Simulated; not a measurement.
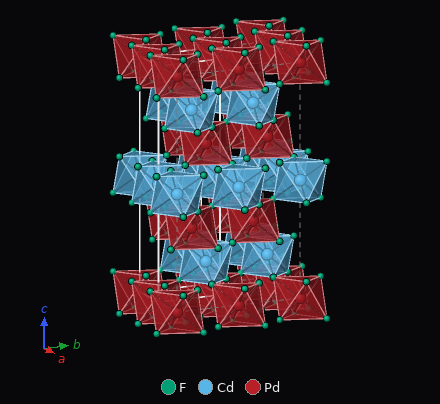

Polyhedra are drawn about Cd and Pd (bonds: Cd–F below 2.3 Å and F–Pd below 2.3 Å); other atoms are plain spheres.

CdPdF6 (space group R-3, No. 148): the input geometry of an electronic-structure calculation (not necessarily at equilibrium).

What figure surrounds each Cd or Pd atom, and what does it share with the other drawn polyhedra?

Answer. Cd: CdF6 octahedron, sharing corners with six neighbours; Pd: PdF6 octahedron, sharing corners with six neighbours.

How do these polyhedra hang together as a whole?

Answer. They form a three-dimensional framework of corner-sharing octahedra.

How far apart are the centres of linked polyhedra?

Answer. Centre to centre across a shared corner: 3.79 Å.

The calculation behind this (8 atoms in its input) needed 28 s (wall time) on 2 threads (processor not recorded). The program was a development build.
